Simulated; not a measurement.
# Mg (P6/mmm, 1 atom in the cell): phonon inputs changed

Wanted: the effect of changed and faulty phonon settings on Mg (P6/mmm, 1 atom in the cell).

Method: DFT PBEsol, scalar-relativistic, plane waves, PAW.

This is not the structure that Mg takes at ambient pressure and room temperature (hexagonal, No. 194); it is a model or a phase of other conditions.

## Step 1: Starting point

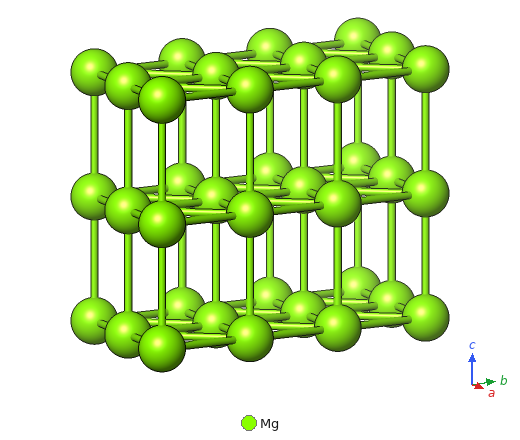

The starting structure, seen slightly off an axis (magnesium green). 2×3×2 cells are drawn. Some periodic images of atoms are drawn too.

## Step 2: Phonons on a q mesh

The cell comes from relaxations at this level that are not shown. Stability and thermal properties need the whole zone. Linear response on a 3×3×4 q mesh gives force constants as far as a supercell of that size would.

File input.yaml:

```yaml
crystal:
  lattice:
    - [3.0755538064, 0.0, 0.0]
    - [-1.5377769032, 2.6635077271, 0.0]
    - [0.0, 0.0, 3.0625243538]
  atoms:
    - { symbol: Mg, position: [0.0, 0.0, 0.0] }
kpoints:
  mp_grid: { grid: [15, 15, 12] }
hamiltonian:
  xc: pbesol
scf:
  occupations: { method: methfessel_paxton, width: 0.15 }
output:
  eigenvalues: true
phonons:
  method: dfpt
  qmesh: [3, 3, 4]
  temperatures: { t_max: 1000, t_step: 50 }
  qpath:
    path:
      - [[0.0, 0.0, 0.0], [0.5, 0.0, 0.0], [0.33333333, 0.33333333, 0.0], [0.0, 0.0, 0.0], [0.0, 0.0, 0.5], [0.5, 0.0, 0.5], [0.33333333, 0.33333333, 0.5], [0.0, 0.0, 0.5]]
      - [[0.5, 0.0, 0.5], [0.5, 0.0, 0.0]]
      - [[0.33333333, 0.33333333, 0.5], [0.33333333, 0.33333333, 0.0]]
    npoints: 10
```

The run is started by

```console
dft run input.yaml --threads 4 --pin off --max-ram 7168MiB --backend cpu --events-out ev --progress --plain --runs-dir out
```

Numbers of over 12 decimals in the logs are rounded to 6 here.

The program printed:

```text
Engine: dft, aarch64-unknown-linux-gnu
Pseudopotentials: kind: paw
Pseudopotential: Mg, paw, valence charge 10, recommended cutoff 420 eV (normal), Mg.paw
Functional definition: PBEsol
  exchange = pbesol_x
  correlation = pbesol_c
Crystal: 1 atoms, lattice volume = 25.087 Å³
Basis set: ecut = 420 eV, 515 PW (Γ), exchange–correlation on 48×48×48 points (8 copies of the dense FFT grid, shifted against one another)
Bands: 9, of which v1, the nominal top of the filled ones, is band 5 counted from 1 (4 counted from 0)
Symmetry: 24 space group operations
k-points: 189 of 2700
Non-local potential: Mg, projectors of the file, l = 0: 3, l = 1: 2, l = 2: 1
PAW form: soft (Blöchl's): semilocal exchange-correlation on the pseudo side does not see the compensation charge
PAW frozen core: Mg, regenerated for the run's functional, and the local potential with it (the file was generated under x = pbe(κ = 0.804, μ = 0.219515), c = pbe(β = 0.066725))
PAW one-centre angular grid: Mg, 110 points (default); XC on 64 Gauss nodes
Initial density: superposition of atomic densities (neutral atoms: chi_scale 0, normalization atom), corrected by the library's trained network
Initial wavefunctions: pseudopotential atomic-orbital guess
Functional: x = pbesol(κ = 0.804, μ = 0.123457), c = pbesol(β = 0.046)
SCF iter   1: F=—  HF=-1911.816863 eV  |F-HF|=—  |Δ(HF+E_count)|=         —  Δρ=2.03e-3  dr2=6.17e-4  ethr=1.77e-3  ⟨swp⟩=5.5  Hψ=11762  notcnv=0
preconditioner: auto → none  [metal: Δε(μ)=0.066 eV  Ē_g=9.438 eV  σ=0.150 eV  W_gap=0.35  n_scr=2 (ndim 8)  ℏωp=10.5 eV  f_vac=0.000  D(μ)=0.56/eV (n_scr^D=0)  sad-step TF]
SCF iter   2: F=—  HF=-1911.816505 eV  |F-HF|=—  |Δ(HF+E_count)|=   3.58e-4  S|Δr|=    0.00e0  Δρ=9.55e-4  dr2=1.90e-4  ethr=6.17e-6  ⟨swp⟩=2.5  Hψ=3810  notcnv=0
SCF iter   3: F=—  HF=-1911.816452 eV  |F-HF|=—  |Δ(HF+E_count)|=   5.32e-5  S|Δr|=    0.00e0  Δρ=1.65e-4  dr2=7.24e-6  ethr=1.90e-6  ⟨swp⟩=2.3  Hψ=2605  notcnv=0  defer=4
SCF iter   4: F=—  HF=-1911.816452 eV  |F-HF|=—  |Δ(HF+E_count)|=   3.07e-7  S|Δr|=    0.00e0  Δρ=6.51e-5  dr2=4.81e-7  ethr=7.24e-8  ⟨swp⟩=2.0  Hψ=2532  notcnv=0  defer=4
SCF iter   5: F=—  HF=-1911.816451 eV  |F-HF|=—  |Δ(HF+E_count)|=   1.01e-6  S|Δr|=    0.00e0  Δρ=5.37e-6  dr2=2.75e-9  ethr=4.81e-9  ⟨swp⟩=2.0  Hψ=2631  notcnv=0  defer=4
SCF iter   6: F=—  HF=-1911.816451 eV  |F-HF|=—  |Δ(HF+E_count)|=   3.35e-9  S|Δr|=    0.00e0  Δρ=5.90e-7  dr2=3.36e-11  ethr=2.75e-11  ⟨swp⟩=2.0  Hψ=2646  notcnv=0  defer=4
SCF iter   7: F=-1911.816451 eV  HF=-1911.816451 eV  |F-HF|=6.82e-13  |Δ(HF+E_count)|=  3.89e-11  S|Δr|=    0.00e0  Δρ=5.52e-8  dr2=3.24e-13  ethr=1.00e-12  ⟨swp⟩=5.1  Hψ=5746  notcnv=0
SCF 1 converged in 7 iterations: F = -1911.816451 eV  dr2 = 3.24e-13
  greatest PAW one-centre occupation: 1.000 electrons in one spin orbital (limit 2), on the Mg atom at site 0 (counted from 0), in its partial waves of l = 0
NSCF: frozen V_eff on 189 k-points
NSCF: frozen V_eff on 448 k-points
DFPT response loops at q = (0, 0, 0) (fractional): preconditioner auto → Kerker (q_TF=auto, 2.341 Å⁻¹) (partly filled bands, converged f_vac=0.000); β = 1.00, the filter's whole step (`scf.mixing.beta` (0.50) is not read by the response loops under this deck's `scf.mixing.preconditioner`; to damp them name `kerker` or `kerker_dos`, under which they read `scf.mixing.beta`, and type it under 1.00, their step now; both keys bind the ground state too); Broyden in place of MSR1
NSCF: frozen V_eff on 1536 k-points
DFPT response loops at q = (0, 0, 0.25) (fractional): mixed as the last ones told, above
NSCF: frozen V_eff on 896 k-points
DFPT response loops at q = (0, 0, -0.5) (fractional): mixed as the last ones told, above
NSCF: frozen V_eff on 1680 k-points
DFPT response loops at q = (0, 0.333333, 0) (fractional): mixed as the last ones told, above
NSCF: frozen V_eff on 2880 k-points
DFPT response loops at q = (0, 0.333333, 0.25) (fractional): mixed as the last ones told, above
NSCF: frozen V_eff on 1680 k-points
DFPT response loops at q = (0, 0.333333, -0.5) (fractional): mixed as the last ones told, above
NSCF: frozen V_eff on 1680 k-points
DFPT response loops at q = (0.333333, 0.333333, 0) (fractional): mixed as the last ones told, above
NSCF: frozen V_eff on 2880 k-points
DFPT response loops at q = (0.333333, 0.333333, 0.25) (fractional): mixed as the last ones told, above
NSCF: frozen V_eff on 1680 k-points
DFPT response loops at q = (0.333333, 0.333333, -0.5) (fractional): mixed as the last ones told, above
SCF converged after 7 iterations
Stability not checked: this state was not tested for a lower state beside it, because cold or Methfessel-Paxton smearing, or corrected tetrahedra, fill the levels in a way that the test cannot read (fill_not_monotonic; see scf.lower_state_search)
Free energy (F): -1911.816451 eV
Harris-Foulkes:  -1911.816451 eV  (|F-HF|=6.82e-13)
Internal energy: -1911.815713 eV  (E = F + TS)
E sigma→0 (E₀):  -1911.816266 eV
Entropy (-TS):   -0.000738 eV (-0.738 meV/atom)
Fermi energy:    4.845596 eV
--- Per-component energies (eV) ---
  E_band       = -364.226255
  E_kinetic    = 74.514910
  E_local      = -1670.597570  (includes V_loc(G=0)·N_el)
  E_nonlocal   = 96.642285
  E_hartree    = 599.268681
  E_xc         = -27.825493
  E_vxc        = -36.074054  (∫ρ·V_xc dr)
  E_paw        = -281.449135  (= ΣΔE_a)
  E_vpaw       = -27.249211  (= ΣTr[D̂ρ^β])
  E_aug_tail   = -0.000002  (compensation charges beyond the density's cutoff)
  E_ewald      = -702.428252
  E_core_change = 0.058862  (= ΣΔE_core)
  E_smearing   = -0.000738  (= −TS)
  E_closure    = 0.000000  (closes the sum)
  Σ components = -1911.816451   (vs F -1911.816451, Δ=0.00e0)
--- Band table (eV; the first three rows and the last of 189) ---
  k-point 0: bands = ["-70.8947", "-37.8397", "-37.8109", "-37.8109", "-1.6778", "12.8318", "13.5132", "17.2752", "17.2752"]
  k-point 1: bands = ["-70.8946", "-37.8415", "-37.8107", "-37.8107", "-1.5667", "10.9626", "15.4351", "17.3694", "17.3694"]
  k-point 2: bands = ["-70.8943", "-37.8464", "-37.8104", "-37.8104", "-1.2344", "8.9060", "17.5994", "17.6462", "17.6462"]
  k-point 188: bands = ["-70.8893", "-37.8608", "-37.8344", "-37.8344", "7.8954", "7.8954", "8.4910", "9.6413", "9.6413"]
--- Phonons (Γ-DFPT): 2 representative perturbations + reference (Σ response iterations 6) ---
  ASR residual: 6.573e-5 → 0.000e0 eV/Å²; symmetrization residual: 6.480e-12 eV/Å²
  ASR residual per site (eV/Å²): 6.57e-5
  Γ frequencies (cm⁻¹): 0.00 0.00 0.00
--- Phonons (arbitrary-q DFPT): 9 irreducible q on the 3×3×4 mesh ---
  q = [0.0000, 0.0000, 0.0000] (star 1, of the zone-centre solve; hermiticity 1.36e-9, symmetrization 9.86e-8): -0.00 -0.00 0.00
  q = [0.0000, 0.0000, 0.2500] (star 2, 2 solved perturbations in 1092 linear systems a pass and spin channel, the states on 768 of 2700 k-point pairs; hermiticity 4.87e-14, symmetrization 2.50e-12): -73.12 -73.12 153.02
  q = [0.0000, 0.0000, -0.5000] (star 1, 2 solved perturbations in 637 linear systems a pass and spin channel, the states on 448 of 2700 k-point pairs; hermiticity 1.90e-14, symmetrization 1.06e-12): -111.34 -111.34 206.64
  q = [0.0000, 0.3333, 0.0000] (star 6, 3 solved perturbations on 840 of 2700 k-point pairs; hermiticity 5.21e-14, symmetrization 1.15e-13): -104.02 133.61 220.74
  q = [0.0000, 0.3333, 0.2500] (star 12, 3 solved perturbations on 1440 of 2700 k-point pairs; hermiticity 1.75e-7, symmetrization 4.53e-14): 117.42 132.60 219.27
  q = [0.0000, 0.3333, -0.5000] (star 6, 3 solved perturbations on 840 of 2700 k-point pairs; hermiticity 1.40e-13, symmetrization 3.53e-14): 101.94 218.93 221.03
  q = [0.3333, 0.3333, 0.0000] (star 2, 2 solved perturbations in 1162 linear systems a pass and spin channel, the states on 840 of 2700 k-point pairs; hermiticity 9.53e-14, symmetrization 2.03e-12): -128.02 219.12 219.12
  q = [0.3333, 0.3333, 0.2500] (star 4, 2 solved perturbations in 1992 linear systems a pass and spin channel, the states on 1440 of 2700 k-point pairs; hermiticity 4.73e-8, symmetrization 4.14e-8): 127.79 218.29 218.29
  q = [0.3333, 0.3333, -0.5000] (star 2, 2 solved perturbations in 1162 linear systems a pass and spin channel, the states on 840 of 2700 k-point pairs; hermiticity 8.58e-14, symmetrization 6.90e-13): 211.42 211.42 216.90
  sum rule: each row above includes the acoustic sum rule's correction from the zone centre's row sums; it moved no ω² by more than (0.86 cm⁻¹)²
  mesh force constants: q→R imaginary residual 0.00e0; ASR residual 6.573e-5 → 0.000e0 eV/Å²; symmetrization residual 1.332e-15 eV/Å²
  interpolated dispersion: 93 rows × 3 modes
  density of states and harmonic sums: on the 24×24×20 q-mesh, interpolated from the force constants of a 3×3×4 supercell (no non-analytic term)
  largest difference from the sums on the solved wave vectors: F 2.77e-2 eV, S 3.41e-5 and C_V 9.95e-6 eV/K
  zero-point energy: 0.027099 eV/cell   skipped modes (ω ≤ 0): 312, of them read as no rigid motion or as one in doubt: 309 (3.970e-1 modes/cell left out, lowest -128.02 cm⁻¹)   left out of the sums: 1.32e-1 of the cell's modes: C_V's classical limit lies that fraction below 3 k_B per atom; for a crystal, a wire or a layer, F and S can be off by more, and a phonons.interpolated_qmesh denser along its periods is the remedy for the sampling
```

It took 47 s on 4 threads of Arm Neoverse V2, shared host; peak memory 0.87 GiB; 3 min of CPU time.

Numbers from this step:

| Quantity | Value |
| --- | --- |
| volume per atom | 25.09 Å³ |
| gap on the k-mesh | 0 eV |
| sum-rule residual before enforcement | 6.57e-5 eV/Å² |
| lowest frequency on the path | -128.0 cm⁻¹ |
| highest frequency on the path or at a solved wavevector | 257.8 cm⁻¹ |
| lowest mode on the q mesh (acoustic modes at Γ apart) | -128.0 cm⁻¹ |

Frequencies (cm⁻¹) solved at each irreducible wavevector; negative means imaginary. Frequencies by wavevector, by row:

| q in reciprocal lattice units | star | mode 1 | mode 2 | mode 3 |
| --- | --- | --- | --- | --- |
| 0 0 0 | 1 | 0 | 0 | 0 |
| 0 0 0.25 | 2 | -73.1 | -73.1 | 153 |
| 0 0 -0.5 | 1 | -111.3 | -111.3 | 206.6 |
| 0 0.3333 0 | 6 | -104 | 133.6 | 220.7 |
| 0 0.3333 0.25 | 12 | 117.4 | 132.6 | 219.3 |
| 0 0.3333 -0.5 | 6 | 101.9 | 218.9 | 221 |
| 0.3333 0.3333 0 | 2 | -128 | 219.1 | 219.1 |
| 0.3333 0.3333 0.25 | 4 | 127.8 | 218.3 | 218.3 |
| 0.3333 0.3333 -0.5 | 2 | 211.4 | 211.4 | 216.9 |

Symmetry leaves 9 wavevectors to solve. The lowest mode among them, the acoustic zeros apart, lies at q = (0.333, 0.333, 0) and is imaginary, 128.0i cm⁻¹, so the energy falls along it.

## Step 3: Test: a key typed from memory

The change under test: a key typed from memory. Against the base run the input also has no q mesh and a cap on SCF iterations.

input.yaml, the sections that differ from step 2:

```yaml
scf:
  occupations: { method: methfessel_paxton, width: 0.15 }
  max_iter: 80
phonons:
  method: dfpt
  dielectrics: [2, 2, 2]
# crystal, kpoints, hamiltonian, output: as in step 2
```

The program printed:

```text
Error: YAML parse error: error: line 19 column 3: unknown field `dielectrics`, expected one of method, supercell, amplitude, qpath, qmesh, interpolated_qmesh, qpoints, eigenvectors, temperatures, dr2_threshold, exx_dynamical_matrix_threshold, symmetry_images, mixed_precision, dielectric, raman, dynamical_quadrupoles, non_analytic_term, field_mesh, carrier_screening, isolated, response_accuracy, lo_to_directions, rigi [...]
  --> <input>:19:3
   |
17 | phonons:
18 |   method: dfpt
19 |   dielectrics: [2, 2, 2]
   |   ^ unknown field `dielectrics`, expected one of method, supercell, amplitude, qpath, qmesh, interpolated_qmesh, qpoints, eigenvectors, temperatures, dr2_threshold, exx_dynamical_matrix_threshold, symmetry_images, mixed_precision, dielectric, raman, dynamical_quadrupoles, non_analytic_term, field_mesh, carrier_screening, isolated, response_accuracy, lo_to_directions, rigid_motions, displaced_sites, displacement_patterns, masses, electron_phonon_deformation_potentials, third_order, lattice_thermal_conductivity, electrical_resistivity, superconductivity, electron_phonon_force_constants, electron_occupations, carrier_mobility, self_consistent, thermal_expansion, commensurate_couplings
```

It took 0.01 s on 4 threads; peak memory 0.13 GiB.

The program refused the input before any cycle.

The program's message: “Error: YAML parse error: error: line 19 column 3: unknown field `dielectrics`, expected one of method, supercell, amplitude, qpath, qmesh, interpolated_qmesh, qpoints, eigenvectors, temperatures, dr2_ …”

A key was misspelt on purpose.

## Step 4: Test: response accuracy low

The change under test: response accuracy low. The key sets when the response loops end. Against the base run the input also has a 2×2×2 q mesh and a 16×16×12 k mesh.

input.yaml, the sections that differ from step 3:

```yaml
kpoints:
  mp_grid: { grid: [16, 16, 12] }
scf:
  occupations: { method: methfessel_paxton, width: 0.15 }
phonons:
  method: dfpt
  qmesh: [2, 2, 2]
  temperatures: { t_max: 1000, t_step: 50 }
  qpath:
    path:
      - [[0.0, 0.0, 0.0], [0.5, 0.0, 0.0], [0.33333333, 0.33333333, 0.0], [0.0, 0.0, 0.0], [0.0, 0.0, 0.5], [0.5, 0.0, 0.5], [0.33333333, 0.33333333, 0.5], [0.0, 0.0, 0.5]]
      - [[0.5, 0.0, 0.5], [0.5, 0.0, 0.0]]
      - [[0.33333333, 0.33333333, 0.5], [0.33333333, 0.33333333, 0.0]]
    npoints: 10
  response_accuracy: low
# crystal, hamiltonian, output: as in step 3
```

The program printed:

```text
[...]
Crystal: 1 atoms, lattice volume = 25.087 Å³
Basis set: ecut = 420 eV, 515 PW (Γ), exchange–correlation on 48×48×48 points (8 copies of the dense FFT grid, shifted against one another)
Bands: 9, of which v1, the nominal top of the filled ones, is band 5 counted from 1 (4 counted from 0)
[... 1 set-up line as in the run before ...]
k-points: 210 of 3072
[...]
SCF iter   1: F=—  HF=-1911.813971 eV  |F-HF|=—  |Δ(HF+E_count)|=         —  Δρ=2.10e-3  dr2=7.79e-4  ethr=1.77e-3  ⟨swp⟩=5.4  Hψ=13041  notcnv=0
[...]
SCF iter   7: F=-1911.813484 eV  HF=-1911.813484 eV  |F-HF|=9.09e-13  |Δ(HF+E_count)|=  2.73e-12  S|Δr|=    0.00e0  Δρ=6.25e-8  dr2=7.79e-13  ethr=1.00e-12  ⟨swp⟩=5.7  Hψ=7264  notcnv=0
SCF 1 converged in 7 iterations: F = -1911.813484 eV  dr2 = 7.79e-13
[...]
NSCF: frozen V_eff on 210 k-points
WARN: eigensolver did not converge in 3 slots of this pass, the one above among them; of largest residual over every band (k=203): 1 band(s) unlocked (lowest unlocked band 8, counted from 0; max residual 5.01e-4 eV among the unlocked bands, 5.01e-4 eV over every band); of lowest unlocked band (k=13): band 8
[...]
SCF converged after 7 iterations
[...]
Free energy (F): -1911.813484 eV
[...]
Internal energy: -1911.813244 eV  (E = F + TS)
E sigma→0 (E₀):  -1911.813424 eV
Entropy (-TS):   -0.000240 eV (-0.240 meV/atom)
Fermi energy:    4.881752 eV
[...]
--- Band table (eV; the first three rows and the last of 210) ---
[...]
ASR residual: 6.893e-5 → 0.000e0 eV/Å²; symmetrization residual: 4.661e-12 eV/Å²
  ASR residual per site (eV/Å²): 6.89e-5
  Γ frequencies (cm⁻¹): 0.00 0.00 0.00
--- Phonons (arbitrary-q DFPT): 4 irreducible q on the 2×2×2 mesh ---
[...]
interpolated dispersion: 93 rows × 3 modes
[...]
```

Run time: 12 s. Hardware: 4 threads; peak memory 0.52 GiB; 46 s of CPU time.

This step gave:

- sum-rule residual before enforcement: 6.89e-5 eV/Å²
- lowest frequency on the path: -125.2 cm⁻¹
- highest frequency on the path or at a solved wavevector: 257.0 cm⁻¹
- lowest mode on the q mesh (acoustic modes at Γ apart): -118.0 cm⁻¹

Frequencies (cm⁻¹) solved at each irreducible wavevector; negative means imaginary. Frequencies by wavevector, by row:

| q in reciprocal lattice units | star | mode 1 | mode 2 | mode 3 |
| --- | --- | --- | --- | --- |
| 0 0 0 | 1 | 0 | 0 | 0 |
| 0 0 -0.5 | 1 | -107.4 | -107.4 | 223.6 |
| 0 -0.5 0 | 3 | -118 | 154.6 | 256.8 |
| 0 -0.5 -0.5 | 3 | 130.8 | 219.9 | 257 |

With response accuracy low the modes at the wavevectors that both meshes hold move by up to 16.9 cm⁻¹.

## Step 5: Test: Fermi-Dirac smearing 0.25 eV

The change under test: Fermi-Dirac smearing 0.25 eV. Smearing changes how the states near the Fermi level or the gap screen a displacement. Against the base run the input also has a 2×2×2 q mesh and a 16×16×12 k mesh.

Changes to input.yaml since step 4:

```diff
@@ -12,3 +12,3 @@
 scf:
-  occupations: { method: methfessel_paxton, width: 0.15 }
+  occupations: { method: fermi_dirac, width: 0.25 }
 output:
@@ -25,2 +25 @@
     npoints: 10
-  response_accuracy: low
```

The program printed:

```text
[...]
Crystal: 1 atoms, lattice volume = 25.087 Å³
Basis set: ecut = 420 eV, 515 PW (Γ), exchange–correlation on 48×48×48 points (8 copies of the dense FFT grid, shifted against one another)
Bands: 9, of which v1, the nominal top of the filled ones, is band 5 counted from 1 (4 counted from 0)
[... 1 set-up line as in the run before ...]
k-points: 210 of 3072
[...]
SCF iter   1: F=—  HF=-1911.863385 eV  |F-HF|=—  |Δ(HF+E_count)|=         —  Δρ=2.04e-3  dr2=6.62e-4  ethr=1.77e-3  ⟨swp⟩=5.2  Hψ=12286  notcnv=0
[...]
SCF iter   7: F=-1911.862947 eV  HF=-1911.862947 eV  |F-HF|=4.55e-13  |Δ(HF+E_count)|=  5.68e-12  Δρ=2.45e-8  dr2=6.10e-14  ethr=1.00e-12  ⟨swp⟩=4.9  Hψ=6381  notcnv=0
SCF 1 converged in 7 iterations: F = -1911.862947 eV  dr2 = 6.10e-14
[...]
SCF converged after 7 iterations
Free energy (F): -1911.862947 eV
[...]
Internal energy: -1911.765887 eV  (E = F + TS)
E sigma→0 (E₀):  -1911.814417 eV
Entropy (-TS):   -0.097061 eV (-97.061 meV/atom)
Fermi energy:    4.861132 eV
[...]
--- Band table (eV; the first three rows and the last of 210) ---
[...]
ASR residual: 6.148e-5 → 0.000e0 eV/Å²; symmetrization residual: 1.364e-12 eV/Å²
  ASR residual per site (eV/Å²): 6.15e-5
  Γ frequencies (cm⁻¹): 0.00 0.00 0.00
--- Phonons (arbitrary-q DFPT): 4 irreducible q on the 2×2×2 mesh ---
[...]
interpolated dispersion: 93 rows × 3 modes
[...]
```

It took 15 s on 4 threads; peak memory 0.52 GiB.

This step gave:

| Property | Result |
| --- | --- |
| sum-rule residual before enforcement | 6.15e-5 eV/Å² |
| lowest frequency on the path | -124.6 cm⁻¹ |
| highest frequency on the path or at a solved wavevector | 258.2 cm⁻¹ |
| lowest mode on the q mesh (acoustic modes at Γ apart) | -117.5 cm⁻¹ |

Frequencies (cm⁻¹) solved at each irreducible wavevector; negative means imaginary. Frequencies by wavevector, by row:

| q in reciprocal lattice units | star | mode 1 | mode 2 | mode 3 |
| --- | --- | --- | --- | --- |
| 0 0 0 | 1 | 0 | 0 | 0 |
| 0 0 -0.5 | 1 | -107.4 | -107.4 | 224.2 |
| 0 -0.5 0 | 3 | -117.5 | 154.3 | 258.2 |
| 0 -0.5 -0.5 | 3 | 130.9 | 216.9 | 254.4 |

With Fermi-Dirac smearing 0.25 eV the modes at the wavevectors that both meshes hold move by up to 17.6 cm⁻¹.

## Step 6: What came out

- highest frequency, base (3×3×4): 258 cm⁻¹
- highest frequency, response accuracy low (2×2×2): 257 cm⁻¹
- highest frequency, Fermi-Dirac smearing 0.25 eV (2×2×2): 258 cm⁻¹

Of the tests that ran, the largest move (17.6 cm⁻¹) comes with Fermi-Dirac smearing 0.25 eV. With a key typed from memory the run was refused at the start: a misspelt key. With response accuracy low the modes at the wavevectors that both meshes hold move by up to 16.9 cm⁻¹. With Fermi-Dirac smearing 0.25 eV the modes at the wavevectors that both meshes hold move by up to 17.6 cm⁻¹. The base run itself has imaginary modes: it ran to its end, but the structure is not a minimum. With no gap, or one that is small against the smearing, the frequencies hang on the k mesh and the smearing, most of all near Kohn anomalies. A phonon run warned that its eigensolver left some bands unconverged in a pass. These are harmonic frequencies at zero temperature: anharmonic shifts, linewidths and thermal expansion are left out.

[Logs are printed without paths, hosts, clocks, repeated set-up lines and the standing remarks that a program may print on its own settings, such as how far it seeks lower states.]

[Hosts, paths, dates, database ids (printed as entryN), source tags and the programs' standing remarks are cut or masked in the printed files.]
